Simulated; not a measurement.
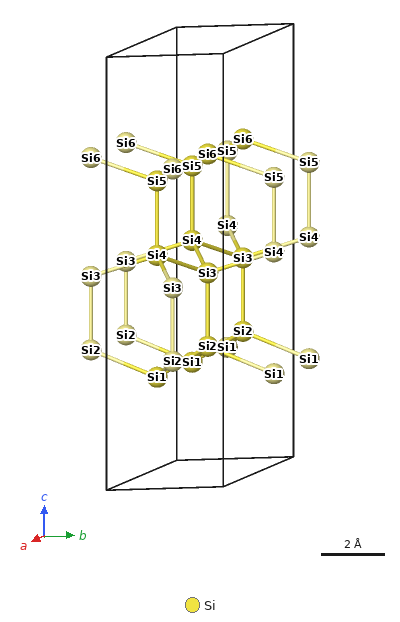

Figure 1. The structure (ball-and-stick view of the 2 × 1 repeat of the cell, with the vacuum cut short, seen slightly off an axis; neighbours outside the cell are drawn fainter; atoms are numbered from 1 in the order of the input). Near neighbours in the crystal (not all of them lie inside the picture): Si has 3 Si at 2.32 to 2.36 Å; Si has 4 Si at 2.32 to 2.41 Å.

Single-point calculation of Si

Si (slab, 6 atoms in the cell), computed with DFT, PBE, plane waves, PAW, no spin polarisation.

The structure derives from a Materials Project entry. Figures and captions count atoms from 1; the log counts them from 0 in places.

### Output
```
Engine: dft, x86_64-unknown-linux-gnu
Pseudopotentials: kind: paw
Pseudopotential: Si, paw, valence charge 4, recommended cutoff 420 eV (normal), Si.paw
Functional definition: PBE
  parameter kappa = 0.804
  parameter beta = 0.06672455060314922
  exchange = pbe_x(kappa = kappa, mu = beta*pi^2/3)
  correlation = pbe_c(beta = beta)
Crystal: 6 atoms, lattice volume = 271.883 Å³
Basis set: ecut = 420 eV, 5339 PW (Γ), exchange–correlation on 54×54×288 points (8 copies of the dense FFT grid, shifted against one another)
Bands: 18, of which v1, the nominal top of the filled ones, is band 12 counted from 1 (11 counted from 0)
Symmetry: 6 space group operations
Space group: P3m1 (ITA 156), of the structure as read, at distance tolerance 6.5e-5 Å
k-points: 12 of 81 (time reversal used)
Non-local potential: Si, projectors of the file, l = 0: 2, l = 1: 2, l = 2: 2
PAW form: soft (Blöchl's): semilocal exchange-correlation on the pseudo side does not see the compensation charge
PAW one-centre angular grid: Si, 110 points (default); XC on 64 Gauss nodes
Initial density: superposition of atomic densities (neutral atoms: chi_scale 0, normalization atom), corrected by the library's trained network
Initial wavefunctions: pseudopotential atomic-orbital guess
Functional: x = pbe(κ = 0.804, μ = 0.2195149727645171), c = pbe(β = 0.06672455060314922)
SCF iter   1: F=—  HF=-3812.425960 eV  |F-HF|=—  |Δ(HF+E_count)|=         —  Δρ=2.65e-3  dr2=9.85e-2  ethr=1.77e-3  p=0.016 e·Å  D=1.04e-2 V/Å  ΔV_dip=-0.22 eV  dr2_dipole=1.64e-3  V_vac-E_F(+/−)=4.74/4.96 eV  ⟨swp⟩=8.4  Hψ=1604  notcnv=0
efield: sawtooth ramp at fractional position 0.9768 (placed from the atoms, in the widest stretch of the axis that holds none; the zero of the levels goes with the place), width 0.0400; the density the first Hamiltonian is built on has a dipole p = 0.016 e·Å; the dipole correction subtracts the counter field D = 1.04e-2 V/Å, which shifts the + side's vacuum level by -0.22 eV against the − side's; the planar-averaged density in the ramp window peaks in size at 5.6e-5 e/Å³
preconditioner: auto → LDOS  [insulator: Δε(μ)=0.162 eV  Ē_g=7.362 eV  σ=0.100 eV  W_gap=0.75  n_scr=12 (ndim 8)  ℏωp=11.0 eV  f_vac=0.465  D(μ)=2.39/eV (n_scr^D=8)  ε∞_Penn≈3.2  β→1.0]
SCF iter   2: F=—  HF=-3812.412825 eV  |F-HF|=—  |Δ(HF+E_count)|=   1.31e-2  S|Δr|=    0.00e0  Δρ=1.65e-3  dr2=4.27e-2  ethr=4.10e-4  p=0.016 e·Å  D=1.07e-2 V/Å  ΔV_dip=-0.23 eV  dr2_dipole=1.91e-2  V_vac-E_F(+/−)=4.60/4.82 eV  ⟨swp⟩=2.7  Hψ=443  notcnv=0  defer=7
SCF iter   3: F=—  HF=-3812.409781 eV  |F-HF|=—  |Δ(HF+E_count)|=   3.04e-3  S|Δr|=    0.00e0  Δρ=5.96e-4  dr2=1.21e-2  ethr=1.78e-4  p=0.012 e·Å  D=8.17e-3 V/Å  ΔV_dip=-0.17 eV  dr2_dipole=4.21e-3  V_vac-E_F(+/−)=4.62/4.80 eV  ⟨swp⟩=1.9  Hψ=305  notcnv=0  defer=7
SCF iter   4: F=—  HF=-3812.409423 eV  |F-HF|=—  |Δ(HF+E_count)|=   3.58e-4  S|Δr|=    0.00e0  Δρ=4.74e-4  dr2=3.50e-3  ethr=5.04e-5  p=0.015 e·Å  D=9.83e-3 V/Å  ΔV_dip=-0.21 eV  dr2_dipole=1.28e-3  V_vac-E_F(+/−)=4.57/4.78 eV  ⟨swp⟩=1.0  Hψ=204  notcnv=0  defer=7
SCF iter   5: F=—  HF=-3812.409054 eV  |F-HF|=—  |Δ(HF+E_count)|=   3.69e-4  S|Δr|=    0.00e0  Δρ=2.52e-4  dr2=1.09e-3  ethr=1.46e-5  p=0.014 e·Å  D=9.37e-3 V/Å  ΔV_dip=-0.20 eV  dr2_dipole=4.14e-4  V_vac-E_F(+/−)=4.57/4.76 eV  ⟨swp⟩=1.0  Hψ=204  notcnv=0  defer=7
SCF iter   6: F=—  HF=-3812.408931 eV  |F-HF|=—  |Δ(HF+E_count)|=   1.23e-4  S|Δr|=    0.00e0  Δρ=6.33e-5  dr2=6.29e-5  ethr=4.56e-6  p=0.014 e·Å  D=9.05e-3 V/Å  ΔV_dip=-0.19 eV  dr2_dipole=2.55e-5  V_vac-E_F(+/−)=4.56/4.75 eV  ⟨swp⟩=1.8  Hψ=257  notcnv=0  defer=7
SCF iter   7: F=—  HF=-3812.408948 eV  |F-HF|=—  |Δ(HF+E_count)|=   1.70e-5  S|Δr|=    0.00e0  Δρ=1.26e-5  dr2=3.65e-6  ethr=2.62e-7  p=0.013 e·Å  D=8.94e-3 V/Å  ΔV_dip=-0.19 eV  dr2_dipole=1.30e-6  V_vac-E_F(+/−)=4.56/4.75 eV  ⟨swp⟩=2.0  Hψ=332  notcnv=0  defer=5
SCF iter   8: F=—  HF=-3812.408948 eV  |F-HF|=—  |Δ(HF+E_count)|=   2.73e-7  S|Δr|=    0.00e0  Δρ=2.67e-6  dr2=1.02e-7  ethr=4.17e-10  p=0.013 e·Å  D=8.92e-3 V/Å  ΔV_dip=-0.19 eV  dr2_dipole=3.18e-8  V_vac-E_F(+/−)=4.56/4.75 eV  ⟨swp⟩=12.4  Hψ=1426  notcnv=0
SCF iter   9: F=-3812.408948 eV  HF=-3812.408948 eV  |F-HF|=1.99e-9  |Δ(HF+E_count)|=   4.02e-8  S|Δr|=    0.00e0  Δρ=5.89e-7  dr2=1.57e-9  ethr=4.17e-10  p=0.013 e·Å  D=8.92e-3 V/Å  ΔV_dip=-0.19 eV  dr2_dipole=1.89e-10  V_vac-E_F(+/−)=4.56/4.75 eV  ⟨swp⟩=4.7  Hψ=718  notcnv=0
SCF 1 converged in 9 iterations: F = -3812.408948 eV  dr2 = 1.57e-9
  greatest PAW one-centre occupation: 0.664 electrons in one spin orbital (limit 2), on the Si atom at site 0 (counted from 0), in its partial waves of l = 0
SCF converged after 9 iterations
Stability not checked: this state was not tested for a lower state beside it, because cold or Methfessel-Paxton smearing, or corrected tetrahedra, fill the levels in a way that the test cannot read (fill_not_monotonic; see scf.lower_state_search)
Free energy (F): -3812.408948 eV
Harris-Foulkes:  -3812.408948 eV  (|F-HF|=1.99e-9)
Internal energy: -3812.407938 eV  (E = F + TS)
E sigma→0 (E₀):  -3812.408612 eV
Entropy (-TS):   -0.001010 eV (-0.168 meV/atom)
Fermi energy:    0.183928 eV
Dipole field:    D = 0.008938 V/Å  (p = 0.013430 e·Å, saw-weighted, corrected)
Work function:   Φ+ = 4.5584 eV   Φ− = 4.7476 eV
Levels:          The Fermi level and band energies are counted from a zero that moves with the ramp; work functions are not
--- Per-component energies (eV) ---
  E_band       = -112.674862
  E_kinetic    = 237.226020
  E_local      = -4732.408447  (includes V_loc(G=0)·N_el)
  E_nonlocal   = 155.937056
  E_hartree    = 2258.587806
  E_xc         = -328.379052
  E_vxc        = -276.576874  (∫ρ·V_xc dr)
  E_paw        = -3075.824689  (= ΣΔE_a)
  E_vpaw       = -14.021720  (= ΣTr[D̂ρ^β])
  E_aug_tail   = 0.000038  (compensation charges beyond the density's cutoff)
  E_efield     = 0.000060  (sawtooth field / dipole correction)
  E_vefield    = -0.007978  (∫n·V_field dr)
  E_ewald      = 1672.453270
  E_smearing   = -0.001010  (= −TS)
  E_closure    = 0.000000  (closes the sum)
  Σ components = -3812.408948   (vs F -3812.408948, Δ=0.00e0)
--- Forces (eV/Å), atoms counted from 1 ---
  atom   1  Si    -0.00000000     0.00000000     0.55475987
  atom   2  Si     0.00000000    -0.00000000    -0.67374944
  atom   3  Si     0.00000000    -0.00000000     0.11683983
  atom   4  Si    -0.00000000     0.00000000    -0.01576834
  atom   5  Si    -0.00000000     0.00000000     0.00640483
  atom   6  Si     0.00000000    -0.00000000     0.01149833
  max |Σ_I F_I| component: 1.49e-5 eV/Å
--- Band table (eV; the first three rows and the last of 12) ---
  k-point 0: bands = ["-11.5445", "-10.7533", "-9.8320", "-5.7022", "-3.4682", "-1.0917", "-1.0917", "-0.5619", "-0.5197", "-0.5197", "0.1128", "0.1128", "0.9657", "1.5040", "2.6062", "2.6875", "2.6875", "3.2662"]
  k-point 1: bands = ["-11.4026", "-10.6113", "-9.6876", "-5.6401", "-3.4550", "-2.1325", "-1.4870", "-1.3597", "-1.0216", "-0.7784", "-0.2737", "-0.1400", "0.9656", "2.0082", "2.8236", "3.0278", "3.1535", "3.6212"]
  k-point 2: bands = ["-10.9841", "-10.1928", "-9.2608", "-5.6297", "-3.9756", "-3.4658", "-2.7746", "-2.3013", "-1.8718", "-1.2782", "-0.6313", "-0.0089", "0.4676", "1.7270", "2.2896", "3.1333", "4.0487", "4.0921"]
  k-point 11: bands = ["-8.5864", "-8.4622", "-7.4907", "-7.1754", "-6.5862", "-6.4328", "-4.5958", "-3.9294", "-3.1979", "-2.4082", "-2.3863", "0.0119", "0.0757", "2.1458", "3.4939", "3.6425", "4.0440", "5.8030"]
```

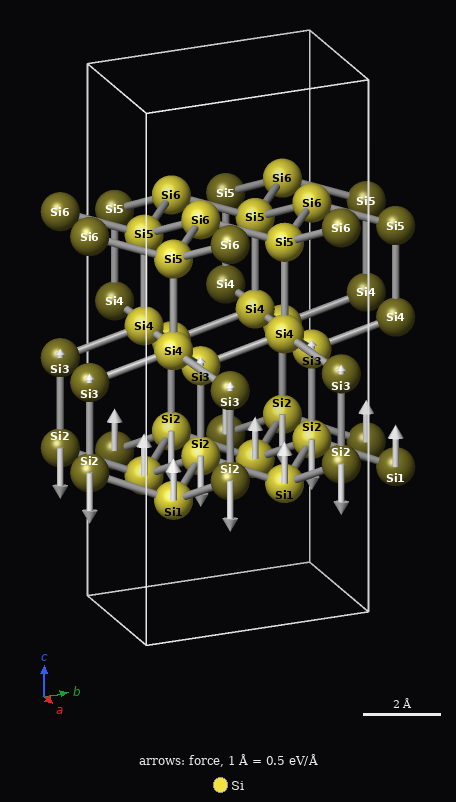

Figure 2. Forces on the atoms as white arrows (ball-and-stick view of the 2 × 2 repeat of the cell, with the vacuum cut short, seen slightly off an axis; neighbours outside the cell are drawn fainter; atoms are numbered from 1 in the order of the input); the smallest are left out. The largest act on Si2 (0.67 eV/Å); Si1 (0.55 eV/Å). The geometry is not a stationary point of this energy.

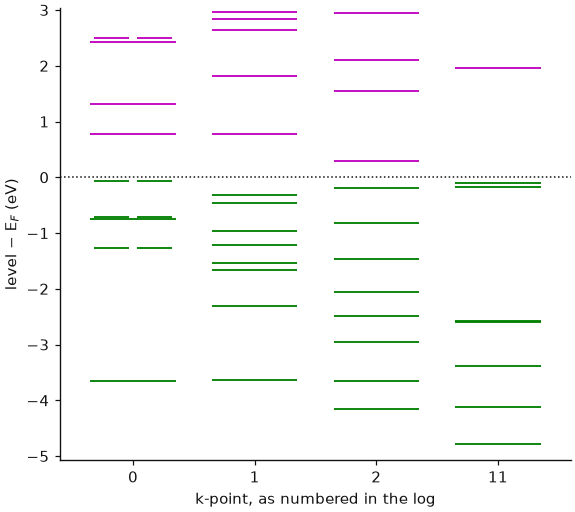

Figure 3. Kohn–Sham levels near the Fermi level (dotted) at the few k-points that the log prints; levels within 0.02 eV of each other stand side by side. The system is metallic on the full mesh.

The run was set up as follows.

### The input
```yaml
crystal:
  lattice:
    - [3.8512806261, 0.0, 0.0]
    - [-1.9256403131, 3.3353068593, 0.0]
    - [0.0, 0.0, 21.1661364574]
  atoms:
    - { symbol: Si, position: [0.6666666667, 0.3333333333, 0.3307169456] }
    - { symbol: Si, position: [0.3333333333, 0.6666666667, 0.3685657865] }
    - { symbol: Si, position: [0.3333333333, 0.6666666667, 0.4810755795] }
    - { symbol: Si, position: [0.6666666667, 0.3333333333, 0.5171944634] }
    - { symbol: Si, position: [0.6666666667, 0.3333333333, 0.6312584228] }
    - { symbol: Si, position: [0.3333333333, 0.6666666667, 0.6629794719] }
basis:
  ecutwfc: 420
kpoints:
  mp_grid: { grid: [9, 9, 1] }
hamiltonian:
  xc: pbe
scf:
  occupations: { method: cold, width: 0.1 }
output:
  forces: true
  eigenvalues: true
efield:
  axis: 3
  dipole_correction: true
  ramp_width: 0.04
```

Command:
```bash
dft run input.yaml --threads 1 --pin off --max-ram 3072MiB --backend cpu --events-out ev --progress --plain --runs-dir out
```

### Summary

| quantity | value |
| --- | --- |
| outcome | converged |
| electrons treated | 24 |
| free energy | −3812.4089 eV |
| Fermi energy | 0.184 eV |
| gap on the k-point mesh | none (metallic) |
| largest force (length of the vector) | 0.674 eV/Å |
| hardware | 1 thread of AMD EPYC (Zen 5), 64 GiB of memory available, shared host |
| wall time | 1.8 s |
| peak memory | 0.43 GiB |

### Notes

Settings chosen away from the usual ones: scf.occupations.method set to cold (from gaussian); scf.occupations.width set to 0.1 (from 0.05).
